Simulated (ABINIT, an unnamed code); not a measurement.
## Converging GW for Ba2SrWO6 (R-3) in ABINIT

What does each rung of G0W0 on Ba2SrWO6 (R-3) cost, and what does it buy?

Method: PBEsol and many-body steps on it, plane waves, in ABINIT 10.8.3.

## (1) Set-up

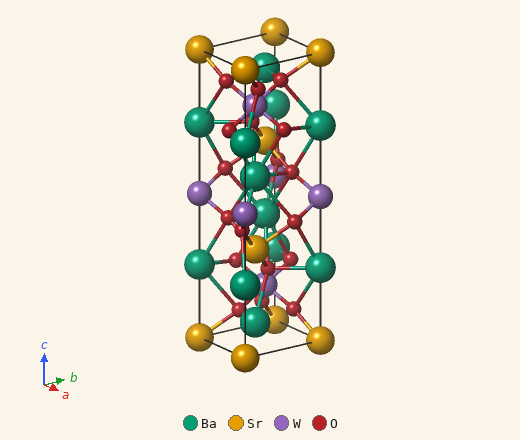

The cell as given, slightly off an axis (barium teal, strontium orange, tungsten purple, oxygen red). This picture shows the conventional cell, with its axes. Bonds to atoms that aren't drawn are left out. Some periodic images of atoms are drawn too.

The cell and positions are those that the Materials Project relaxed with its own functionals (PBE, PBE+U or r2SCAN), kept fixed. Spin-orbit coupling is left out unless a step names it.

## (2) Empty states on the mesh, 2×2×2 mesh, 468 bands

This step: ABINIT 10.8.3; DFT, PBEsol, plane waves, norm-conserving pseudopotentials.

The sums over transitions need many empty states on a uniform mesh; this step solves for them.

Contents of run.abi:

```
acell 3*1.0 Angstrom
rprim 
  3.108866162398 1.794904715713 4.968253647208
  -3.108866162398 1.794904715713 4.968253647208
  0.000000000000 -3.589809431492 4.968253647184
ntypat 4
znucl 56 38 74 8
natom 10
typat 1 1 2 3 4 4 4 4 4 4
xred 
  0.746828000000 0.746828000000 0.746828000000
  0.253172000000 0.253172000000 0.253172000000
  0.000000000000 0.000000000000 0.000000000000
  0.500000000000 0.500000000000 0.500000000000
  0.782256000000 0.285898000000 0.660721000000
  0.714102000000 0.339279000000 0.217744000000
  0.285898000000 0.660721000000 0.782256000000
  0.660721000000 0.782256000000 0.285898000000
  0.339279000000 0.217744000000 0.714102000000
  0.217744000000 0.714102000000 0.339279000000
pp_dirpath "pseudos"
pseudos "Ba.upf, Sr.upf, W.upf, O.upf"
ecut 36
ngkpt 2 2 2
nshiftk 1
shiftk 0 0 0
kptopt 1
chksymbreak 0
iscf -2
irdden 1
istwfk *1
nband 468
nbdbuf 42
tolwfr 1e-09
nstep 60
prtvol 0
indata_prefix "in"
outdata_prefix "out"
tmpdata_prefix "tmp"
```

Launch:

```
$ OMP_NUM_THREADS=2 mpirun -n 4 abinit run.abi > log
```

Numbers of over 12 decimals in the logs are rounded to 6 here.

Output:

```text
.Version 10.8.3 of ABINIT. v10.8.2 released Aug 2026.

 Symmetries : space group R-3 (#148); Bravais hR (rhombohedral)
[... echo of the input left out ...]
== DATASET  1 ==================================================================
-   mpi_nproc: 4, omp_nthreads: 2 (-1 if OMP is not activated)

--- !DatasetInfo
iteration_state: {dtset: 1, }
dimensions: {natom: 10, nkpt: 4, mband: 468, nsppol: 1, nspinor: 1, nspden: 1, mpw: 11612, }
cutoff_energies: {ecut:  36.0, pawecutdg:  -1.0, }
[...]
3.75161    3.75403    3.75403    3.78606    3.79340    3.79342    3.79945    3.80389
   3.80390    3.81733    3.82107    3.82225    3.82247    3.83704    3.83734    3.86440
   3.86609    3.86755    3.87683    3.88272
 prteigrs : prtvol=0 or 1, do not print more k-points.

== END DATASET(S) ==============================================================
================================================================================

 -outvars: echo values of variables after computation  --------
            nband         468
             nkpt           4
          spgroup         148
 [... the other variables as echoed above ...]

 Calculation completed.
```

It took 4.4 min on 4 MPI ranks of AMD EPYC 9R45, shared host; peak memory 0.83 GiB.

This step gave:

- gap: 2.840 eV
- k of the valence top: 0.5, 0.5, 0
- k of the conduction bottom: 0.5, 0.5, 0
- least direct gap: 2.840 eV
- k points computed: 4
- lowest point of the top converged band, above the valence top: 93.1786 eV

On this mesh the gap is 2.840 eV.

The density comes from a self-consistent run that is not shown.

## (3) Screening, 2×2×2 mesh, 88 bands, screening to 76.2 eV

The RPA dielectric matrix is built and inverted for each q.

This step: RPA screening on PBEsol, plane waves, norm-conserving pseudopotentials.

run.abi: that of step 2 with these lines changed.

```diff
@@ -28,10 +28,11 @@
 chksymbreak 0
-iscf -2
-irdden 1
 istwfk *1
-nband 468
-nbdbuf 42
-tolwfr 1e-09
-nstep 60
-prtvol 0
+occopt 1
+irdwfk 1
+optdriver 3
+nband 88
+ecuteps 2.8
+inclvkb 2
+awtr 1
+symchi 1
 indata_prefix "in"
```

Launch:

```
$ OMP_NUM_THREADS=1 mpirun -n 8 abinit run.abi > log
```

Output:

```text
.Version 10.8.3 of ABINIT. v10.8.2 released Aug 2026.

 Symmetries : space group R-3 (#148); Bravais hR (rhombohedral)
[... echo of the input left out ...]
== DATASET  1 ==================================================================
-   mpi_nproc: 8, omp_nthreads: 1 (-1 if OMP is not activated)

--- !DatasetInfo
iteration_state: {dtset: 1, }
dimensions: {natom: 10, nkpt: 4, mband: 88, nsppol: 1, nspinor: 1, nspden: 1, mpw: 11612, }
cutoff_energies: {ecut:  36.0, pawecutdg:  -1.0, }
electrons: {nelect:   8.00000000E+01, charge:   0.00000000E+00, occopt:   1.00000000E+00, tsmear:   1.00000000E-02, }

 SCREENING: Calculation of the susceptibility and dielectric matrices

 Based on a program developped by R.W. Godby, V. Olevano, G. Onida, and L. Reining.
 Incorporated in ABINIT by V. Olevano, G.-M. Rignanese, and M. Torrent.
.Using double precision arithmetic ; gwpc =  8

[... cell and pseudopotentials left out ...]
--------------------------------------------------------------------------------

 ==== K-mesh for the wavefunctions ====
 Number of points in the irreducible wedge :     4
[... list of points left out ...]
 Together with  6 symmetry operations and time-reversal symmetry
 yields     8 points in the full Brillouin Zone.

 ==== Q-mesh for the screening function ====
 Number of points in the irreducible wedge :     4
[... list of points left out ...]
 Together with  6 symmetry operations and time-reversal symmetry
 yields     8 points in the full Brillouin Zone.

 setmesh: FFT mesh size selected  =    40x   40x   40
          total number of points  =        64000

 vcoul_init : cutoff-mode = AUXILIARY_FUNCTION
 q-points for optical limit:   1
     1)      0.000010    0.000020    0.000030

- screening: taking advantage of time-reversal symmetry
- Maximum band index for partially occupied states nbvw = 40
- Remaining bands to be divided among processors   nbcw = 48
- Number of bands treated by each node ~6

 Number of electrons calculated from density =   80.0000; Expected =   80.0000
 average of density, n =  0.071268
 r_s =    1.4963
 omega_plasma =   25.7515 [eV]

 calculating chi0 at frequencies [eV] :
  1    0.000000E+00    0.000000E+00
  2    0.000000E+00    2.575153E+01

--------------------------------------------------------------------------------
  q-point number  1        q = ( 0.000000, 0.000000, 0.000000) [r.l.u.]
--------------------------------------------------------------------------------
[... chi0 elements left out ...]
 For q-point:  0.000010 0.000020 0.000030
  dielectric constant =   4.5040
  dielectric constant without local fields =   5.2887

  Average fulfillment of the sum rule on Im[epsilon] for q-point    1 :     34.40  [%]
[... wings left out ...]
  q-point number  2        q = ( 0.500000, 0.000000, 0.000000) [r.l.u.]
--------------------------------------------------------------------------------
[... chi0 elements left out ...]
  Average fulfillment of the sum rule on Im[epsilon] for q-point    2 :     43.76  [%]

 [... 2 further q-points ...]
```

Run time: 14 s. Hardware: 8 MPI ranks; peak memory 3.8 GiB; 1.8 min of CPU time.

Numbers from this step:

- ε∞ with local fields, on this mesh, along the program's q direction: 4.504
- the same without local fields: 5.289
- plasma frequency: 25.75 eV
- plane waves in the screening matrix: 259

Local fields lower ε∞ by 15 %. On a Γ-centred mesh this coarse the value itself is usually too large, while a short band sum pulls it down.

## (4) 88 bands, 76.2 eV

The self-energy is evaluated for the states that the input lists, and the levels follow from it, in one-shot runs by the linearised quasiparticle equation.

This step: G0W0 on PBEsol, plane waves, norm-conserving pseudopotentials.

run.abi: that of step 3 with these lines changed.

```diff
@@ -31,8 +31,17 @@
 irdwfk 1
-optdriver 3
+optdriver 4
 nband 88
+gwcalctyp 0
+ecutsigx 36
+symsigma 1
+nkptgw 2
+kptgw 
+  0.5000000000 0.5000000000 0.0000000000
+  0.0000000000 0.0000000000 0.0000000000
+bdgw 
+  39 42
+  38 43
 ecuteps 2.8
-inclvkb 2
-awtr 1
-symchi 1
+irdscr 1
+ppmodel 1
 indata_prefix "in"
```

Output:

```text
.Version 10.8.3 of ABINIT. v10.8.2 released Aug 2026.

 Symmetries : space group R-3 (#148); Bravais hR (rhombohedral)
[... echo of the input left out ...]
== DATASET  1 ==================================================================
-   mpi_nproc: 8, omp_nthreads: 1 (-1 if OMP is not activated)

--- !DatasetInfo
iteration_state: {dtset: 1, }
dimensions: {natom: 10, nkpt: 4, mband: 88, nsppol: 1, nspinor: 1, nspden: 1, mpw: 11612, }
cutoff_energies: {ecut:  36.0, pawecutdg:  -1.0, }
electrons: {nelect:   8.00000000E+01, charge:   0.00000000E+00, occopt:   1.00000000E+00, tsmear:   1.00000000E-02, }

 SIGMA: Calculation of the GW corrections

 Based on a program developped by R.W. Godby, V. Olevano, G. Onida, and L. Reining.
 Incorporated in ABINIT by V. Olevano, G.-M. Rignanese, and M. Torrent.
.Using double precision arithmetic ; gwpc =  8

[... cell and pseudopotentials left out ...]
--------------------------------------------------------------------------------

 ==== K-mesh for the wavefunctions ====
 Number of points in the irreducible wedge :     4
[... list of points left out ...]
 Together with  6 symmetry operations and time-reversal symmetry
 yields     8 points in the full Brillouin Zone.

 ==== Q-mesh for screening function ====
 Number of points in the irreducible wedge :     4
[... list of points left out ...]
 Together with  6 symmetry operations and time-reversal symmetry
 yields     8 points in the full Brillouin Zone.

 vcoul_init : cutoff-mode = AUXILIARY_FUNCTION
 q-points for optical limit:   1
     1)      0.000010    0.000020    0.000030
 setmesh: FFT mesh size selected  =    64x   64x   64
          total number of points  =       262144

 Number of electrons calculated from density =   80.0000; Expected =   80.0000
 average of density, n =  0.071268
 r_s =    1.4963
 omega_plasma =   25.7515 [eV]

 === KS Band Gaps ===
  >>>> For spin  1
   Minimum direct gap =   2.8401 [eV], located at k-point      :   0.5000  0.5000  0.0000
   Fundamental gap    =   2.8401 [eV], Top of valence bands at :   0.5000  0.5000  0.0000
                                       Bottom of conduction at :   0.5000  0.5000  0.0000
 SIGMA fundamental parameters:
 PLASMON POLE MODEL  1
 number of plane-waves for SigmaX                11581
 number of plane-waves for SigmaC and W            259
 number of plane-waves for wavefunctions         11581
 number of bands                                    88
 number of independent spin polarizations            1
 number of spinorial components                      1
 number of k-points in IBZ                           4
 number of q-points in IBZ                           4
 number of symmetry operations                       6
 number of k-points in BZ                            8
 number of q-points in BZ                            8
 number of frequencies for dSigma/dE                 9
 frequency step for dSigma/dE [eV]                0.25
 number of omega for Sigma on real axis              0
 max omega for Sigma on real axis  [eV]           0.00
 zcut for avoiding poles [eV]                     0.10

 EPSILON^-1 parameters (SCR file):
 dimension of the eps^-1 matrix on file            259
 dimension of the eps^-1 matrix used               259
 number of plane-waves for wavefunctions         11581
 number of bands                                    88
 number of q-points in IBZ                           4
 number of frequencies                               2
 number of real frequencies                          1
 number of imag frequencies                          1

 matrix elements of self-energy operator (all in [eV])

 Perturbative Calculation

--- !SelfEnergy_ee
iteration_state: {dtset: 1, }
kpoint     : [   0.500,    0.500,    0.000, ]
spin       : 1
KS_gap     :    2.840
QP_gap     :    4.846
Delta_QP_KS:    2.006
data: !SigmaeeData |
     Band     E0 <VxcDFT>   SigX SigC(E0)      Z dSigC/dE  Sig(E)    E-E0       E
       39   4.911 -19.480 -24.188   4.943   0.773  -0.294 -19.298   0.182   5.093
       40   5.291 -19.062 -23.685   4.933   0.766  -0.306 -18.825   0.237   5.528
       41   8.131 -15.245  -9.765  -2.751   0.822  -0.217 -13.003   2.243  10.374
       42   9.023 -17.856 -12.278  -2.532   0.801  -0.248 -15.416   2.440  11.463

--- !SelfEnergy_ee
iteration_state: {dtset: 1, }
kpoint     : [   0.000,    0.000,    0.000, ]
spin       : 1
KS_gap     :    3.329
QP_gap     :    5.343
Delta_QP_KS:    2.015
data: !SigmaeeData |
     Band     E0 <VxcDFT>   SigX SigC(E0)      Z dSigC/dE  Sig(E)    E-E0       E
       38   5.089 -18.559 -23.170   4.874   0.767  -0.304 -18.357   0.202   5.291
       39   5.089 -18.559 -23.170   4.874   0.767  -0.304 -18.357   0.202   5.291
       40   5.121 -18.869 -23.578   5.003   0.765  -0.307 -18.644   0.225   5.346
       41   8.449 -16.074 -10.878  -2.444   0.814  -0.229 -13.835   2.239  10.689
       42   8.495 -16.216 -10.905  -2.498   0.814  -0.229 -13.927   2.289  10.784
       43   8.495 -16.216 -10.905  -2.498   0.814  -0.229 -13.927   2.289  10.784

== END DATASET(S) ==============================================================
================================================================================

 -outvars: echo values of variables after computation  --------
           etotal      0.0000000000E+00
            nband          88
             nkpt           4
          spgroup         148
 [... the other variables as echoed above ...]

 Calculation completed.
```

Elapsed: 5.2 s, on 8 MPI ranks; peak memory 1.7 GiB; 40 s of CPU time.

Numbers from this step:

| Quantity | Value |
| --- | --- |
| G0W0 gap on the points computed | 4.846 eV |
| starting gap on the mesh | 2.840 eV |
| k of the valence top | 0.5, 0.5, 0 |
| k of the conduction bottom | 0.5, 0.5, 0 |
| Z at the valence top | 0.766 |
| Z at the conduction bottom | 0.822 |
| least direct G0W0 gap on the computed points | 4.846 eV |

The gap on the mesh goes from 2.84 eV to 4.85 eV, a correction of +2.01 eV.

## (5) Screening, 2×2×2 mesh, 197 bands, screening to 141.5 eV

This step: RPA screening on PBEsol, plane waves, norm-conserving pseudopotentials.

run.abi: that of step 4 with these lines changed.

```diff
@@ -31,17 +31,8 @@
 irdwfk 1
-optdriver 4
-nband 88
-gwcalctyp 0
-ecutsigx 36
-symsigma 1
-nkptgw 2
-kptgw 
-  0.5000000000 0.5000000000 0.0000000000
-  0.0000000000 0.0000000000 0.0000000000
-bdgw 
-  39 42
-  38 43
-ecuteps 2.8
-irdscr 1
-ppmodel 1
+optdriver 3
+nband 197
+ecuteps 5.2
+inclvkb 2
+awtr 1
+symchi 1
 indata_prefix "in"
```

Output:

```text
.Version 10.8.3 of ABINIT. v10.8.2 released Aug 2026.

 Symmetries : space group R-3 (#148); Bravais hR (rhombohedral)
[... echo of the input left out ...]
== DATASET  1 ==================================================================
-   mpi_nproc: 8, omp_nthreads: 1 (-1 if OMP is not activated)

--- !DatasetInfo
iteration_state: {dtset: 1, }
dimensions: {natom: 10, nkpt: 4, mband: 197, nsppol: 1, nspinor: 1, nspden: 1, mpw: 11612, }
cutoff_energies: {ecut:  36.0, pawecutdg:  -1.0, }
electrons: {nelect:   8.00000000E+01, charge:   0.00000000E+00, occopt:   1.00000000E+00, tsmear:   1.00000000E-02, }

 SCREENING: Calculation of the susceptibility and dielectric matrices

 Based on a program developped by R.W. Godby, V. Olevano, G. Onida, and L. Reining.
 Incorporated in ABINIT by V. Olevano, G.-M. Rignanese, and M. Torrent.
.Using double precision arithmetic ; gwpc =  8

[... cell and pseudopotentials left out ...]
--------------------------------------------------------------------------------

 ==== K-mesh for the wavefunctions ====
 Number of points in the irreducible wedge :     4
[... list of points left out ...]
 Together with  6 symmetry operations and time-reversal symmetry
 yields     8 points in the full Brillouin Zone.

 ==== Q-mesh for the screening function ====
 Number of points in the irreducible wedge :     4
[... list of points left out ...]
 Together with  6 symmetry operations and time-reversal symmetry
 yields     8 points in the full Brillouin Zone.

 setmesh: FFT mesh size selected  =    45x   45x   45
          total number of points  =        91125

 vcoul_init : cutoff-mode = AUXILIARY_FUNCTION
 q-points for optical limit:   1
     1)      0.000010    0.000020    0.000030

- screening: taking advantage of time-reversal symmetry
- Maximum band index for partially occupied states nbvw = 40
- Remaining bands to be divided among processors   nbcw = 157
- Number of bands treated by each node ~19

 Number of electrons calculated from density =   80.0000; Expected =   80.0000
 average of density, n =  0.071268
 r_s =    1.4963
 omega_plasma =   25.7515 [eV]

 calculating chi0 at frequencies [eV] :
  1    0.000000E+00    0.000000E+00
  2    0.000000E+00    2.575153E+01

--------------------------------------------------------------------------------
  q-point number  1        q = ( 0.000000, 0.000000, 0.000000) [r.l.u.]
--------------------------------------------------------------------------------
[... chi0 elements left out ...]
 For q-point:  0.000010 0.000020 0.000030
  dielectric constant =   4.5312
  dielectric constant without local fields =   5.4029

  Average fulfillment of the sum rule on Im[epsilon] for q-point    1 :     62.99  [%]
[... wings left out ...]
  q-point number  2        q = ( 0.500000, 0.000000, 0.000000) [r.l.u.]
--------------------------------------------------------------------------------
[... chi0 elements left out ...]
  Average fulfillment of the sum rule on Im[epsilon] for q-point    2 :     68.92  [%]

 [... 2 further q-points ...]
```

Run time: 37 s. Hardware: 8 MPI ranks; peak memory 5.4 GiB; 4.9 min of CPU time.

This step gave:

* ε∞ with local fields, on this mesh, along the program's q direction: 4.531
* the same without local fields: 5.403
* plasma frequency: 25.75 eV
* plane waves in the screening matrix: 621

(Part 1 of 2 ends here.)

[Paths, hosts, dates, memory and timing lines, banners, echoed tables and standing remarks are left out of the program output.]

[Logs are printed without paths, hosts, clocks, repeated set-up lines and the standing remarks that a program may print on its own settings, such as how far it seeks lower states.]

[Runs of the session that timed out or met a known fault of the program may be left out.]

[Hosts, paths, dates, database ids (printed as entryN), source tags and the programs' standing remarks are cut or masked in the printed files.]

[G0W0 gaps are taken among the corrected bands and points alone; a level outside them can change the order at an edge.]

[Where the unnamed code stands beside ABINIT at settings called matched, ABINIT's density can come from a denser mesh and the files from another edition; pairs whose starting gaps differed by over 0.03 eV were left out, so agreement reads better than it is.]
